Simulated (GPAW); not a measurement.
# AlHO2 (Pmn2_1): changed settings of a GW run in GPAW

What do changed inputs do to GW on AlHO2 (Pmn2_1)?

Method: LDA and many-body steps on it, plane waves, in GPAW 26.7.0.

## (1) Set-up

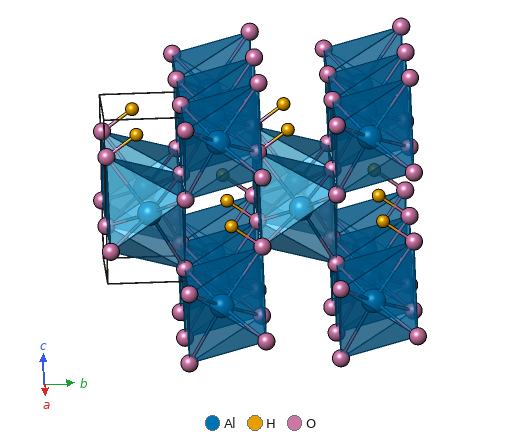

Start, viewed slightly off an axis; aluminium blue, hydrogen orange, oxygen pink. 2×2×1 cells are drawn. Some periodic images of atoms are drawn too.

As a file:

```xyz
8
Lattice="2.8320 0.0000 0.0000 0.0000 4.2242 0.0000 0.0000 0.0000 4.7125" Properties=species:S:1:pos:R:3 pbc="T T T"
Al    0.0000    3.0629    0.0000
Al    1.4160    1.1612    2.3562
H     0.0000    3.3802    2.2780
H     1.4160    0.8440    4.6342
O     0.0000    2.1176    3.0914
O     1.4160    2.1066    0.7351
O     0.0000    0.0034    1.6635
O     1.4160    4.2208    4.0197
```

The cell and positions come from the Crystallography Open Database and are kept as given unless a step says otherwise.

## (2) Base

This step: GPAW 26.7.0; G0W0 on LDA, plane waves, PAW.

G0W0 replaces the xc potential by the self-energy, built once from these orbitals. Only a window of levels is corrected, while the sums run over the empty bands that the input names.

Contents of run.py:

```python
import json
import numpy as np
from gpaw.mpi import world
from gpaw.response.g0w0 import G0W0

gw = G0W0('full.gpw',
    filename='gw',
    kpts=[0],
    bands=(14, 18),
    ecut=39,
    nbands=31,
    integrate_gamma='WS',
    ppa=True)
gw.calculate()
res = {mode: {k: v for k, v in r.items() if k != 'sigma_eskwn'}
       for mode, r in gw.all_results.items()}

if world.rank == 0:
    with open('result.json', 'w') as f:
        json.dump(res, f, default=lambda x: x.tolist())
```

Command:

```
mpirun -n 4 gpaw python run.py
```

Numbers of over 12 decimals in the logs are rounded to 6 here.

Output:

```text
Using integrator: PointIntegrator
FrequencyGridDescriptor(from 0.000+0.000j to 0.000+27.211j eV, 2 points)
Nonperiodic BCs:  [False False False]
Using integrator: PointIntegrator
FrequencyGridDescriptor(from 0.000+0.000j to 0.000+27.211j eV, 2 points)
Nonperiodic BCs:  [False False False]
  ___  _ _ _
 |   || | | |
 | | || | | |
 |__ ||_____|
 |___|

BZ k-points: Symmetries present (total): 2

  [... matrices ...]
16 k-points: 4 x 2 x 2 Monkhorst-Pack grid + [1/8,1/4,1/4]
12 k-points in the irreducible part of the Brillouin zone
       k-points in crystal coordinates                weights
   0:     0.00000000    0.00000000    0.00000000          1/16
   1:     0.00000000    0.00000000    0.50000000          1/16
   2:     0.00000000    0.50000000    0.00000000          1/16
   3:     0.00000000    0.50000000    0.50000000          1/16
   4:     0.25000000    0.00000000    0.00000000          2/16
   5:     0.25000000    0.00000000    0.50000000          2/16
   6:     0.25000000    0.50000000    0.00000000          2/16
   7:     0.25000000    0.50000000    0.50000000          2/16
   8:     0.50000000    0.00000000    0.00000000          1/16
   9:     0.50000000    0.00000000    0.50000000          1/16
          ...
  11:     0.50000000    0.50000000    0.50000000          1/16

Distributing spins, k-points and bands (1 x 1 x 4) over 4 processes
Number of blocks: 1

Quasi particle states:
k-points (IBZ indices): [0]
Band range: (14, 18)
  [... matrices ...]
Computational parameters:
Plane wave cut-off: 39 eV
Number of bands: 31
Coulomb cutoff: None
Broadening: 0.1 eV

fxc modes: GW
Kernel: RPA
Using Godby-Needs plasmon-pole approximation:
  Fitting energy: i*E0, E0 = 1.000 Hartree
Summing all q:

Calculating screened Coulomb potential
No Coulomb truncation
FrequencyGridDescriptor(from 0.000+0.000j to 0.000+27.211j eV, 2 points)
Removing empty qpoint cache files...

Calculating chi0 body with:
    Ground state adapter containing:
    Number of spins: 1
    Number of kpoints: 16
    Number of irreducible kpoints: 12
    Number of completely occupied states: 16
    Number of partially occupied states: 16
    Occupied states memory: 2.53125 M / cpu

    Linear response parametrization:
    q_c: [0.0, 0.0, 0.0]
    Number of frequency points: 2
    Planewave cutoff: 39.0
    Number of bands: 31
    Number of planewaves: 35
    Broadening (eta): 1e-06
    comm.size: 4
    kncomm.size: 4
    blockcomm.size: 1

    Memory estimate of potentially large arrays:
        chi0_wGG: 0.037384 M / cpu
Integrating chi0 body.

Symmetries of q_c:
    Direct symmetries (Uq -> q): 2
    Indirect symmetries (TUq -> q): 2
In total 4 allowed symmetries.

  [... matrices ...]
12 groups of equivalent kpoints. 25.0% reduction.

Integral kind: response function
Integrating chi0 head and wings.

Symmetries of q_c:
    Direct symmetries (Uq -> q): 2
    Indirect symmetries (TUq -> q): 2
In total 4 allowed symmetries.

  [... matrices ...]
12 groups of equivalent kpoints. 25.0% reduction.

Integral kind: response function wings

Calculating chi0 body with:
    Ground state adapter containing:
    Number of spins: 1
    Number of kpoints: 16
    Number of irreducible kpoints: 12
    Number of completely occupied states: 16
    Number of partially occupied states: 16
    Occupied states memory: 2.53125 M / cpu

    Linear response parametrization:
[... the further q-points ...]

Results:
f:      Occupation numbers
eps:     KS-eigenvalues [eV]
vxc:     KS vxc [eV]
exx:     Exact exchange [eV]
sigma:   Self-energies [eV]
dsigma:  Self-energy derivatives
Z:       Renormalization factors
qp:      QP-energies [eV]

k-point 0 (0): (0.000, 0.000, 0.000)                GW
band       f     eps     vxc     exx   sigma  dsigma       Z      qp
                                                                   GW
  14   1.000   4.872 -21.768 -26.974   4.284  -0.207   0.828   4.108
  15   1.000   5.078 -21.574 -26.873   4.362  -0.210   0.827   4.304
  16   0.000  11.051 -16.830 -11.248  -2.882  -0.153   0.867  13.392
  17   0.000  14.001 -11.887  -5.901  -2.732  -0.136   0.880  16.864
```

Run time: 7.3 s. Hardware: 4 MPI ranks of Arm Neoverse V1, shared host; peak memory 0.97 GiB.

This step gave:

- G0W0 gap on the points computed: 9.088 eV
- least direct G0W0 gap on the computed points: 9.088 eV
- Z at the valence top: 0.8265
- Z at the conduction bottom: 0.8670
- starting gap on the mesh: 5.972 eV
- k of the valence top: 0, 0, 0
- k of the conduction bottom: 0, 0, 0

The gap on the mesh goes from 5.97 eV to 9.09 eV, a correction of +3.12 eV.

## (3) Point outside the list

Changes to run.py since step 2:

```diff
@@ -7,6 +7,6 @@
     filename='gw',
-    kpts=[0],
+    kpts=[17],
     bands=(14, 18),
-    ecut=39,
-    nbands=31,
+    ecut=52,
+    nbands=48,
     integrate_gamma='WS',
```

Command:

```
mpirun -n 4 gpaw python run.py
```

Output:

```text
Using integrator: PointIntegrator
FrequencyGridDescriptor(from 0.000+0.000j to 0.000+27.211j eV, 2 points)
Nonperiodic BCs:  [False False False]
Using integrator: PointIntegrator
FrequencyGridDescriptor(from 0.000+0.000j to 0.000+27.211j eV, 2 points)
Nonperiodic BCs:  [False False False]
  ___  _ _ _
 |   || | | |
 | | || | | |
 |__ ||_____|
 |___|

--- the script ended with ---
IndexError: index 17 is out of bounds for axis 0 with size 12
```

It took 12 s on 4 MPI ranks; peak memory 0.55 GiB.

The run stopped with an error after 12 s.

The program's words: IndexError: index 17 is out of bounds for axis 0 with size 12

The fault put into this input: point outside the list.

## (4) The runs together

Times are wall times on 4 MPI ranks of Arm Neoverse V1, shared host, good to a factor of about two.

```tsv
run	mesh	bands	screening cutoff (eV)	DFT gap (eV)	gap on the mesh (eV)	direct (eV)	time
base	4×2×2	31	39	5.972	9.088	9.088	7.3 s
```

## (5) Results

* base: 9.088 eV
* known limits: not at the basis limit; coarse k mesh

In words: Bands and cutoff are finite, so the gap is not at the basis limit. The miss can reach some tenths of an eV and take either sign; the mesh is an error of its own. These stock PAW sets were not made for GW. In the G0W0 run levels were corrected at 1 k point alone, so a gap called «on the mesh» is the least over those, and an edge elsewhere would be missed. The 4×2×2 mesh is coarse for this cell, which bears on the long-range parts of exchange and screening. Mesh or cutoff lie under what a gap needs, so these runs test behaviour and cost; their gaps are not to be quoted.

[Paths, hosts, dates, memory and timing lines, banners, echoed tables and standing remarks are left out of the program output.]

[Logs are printed without paths, hosts, clocks, repeated set-up lines and the standing remarks that a program may print on its own settings, such as how far it seeks lower states.]

[Runs of the session that timed out or met a known fault of the program may be left out.]

[Hosts, paths, dates, database ids (printed as entryN), source tags and the programs' standing remarks are cut or masked in the printed files.]
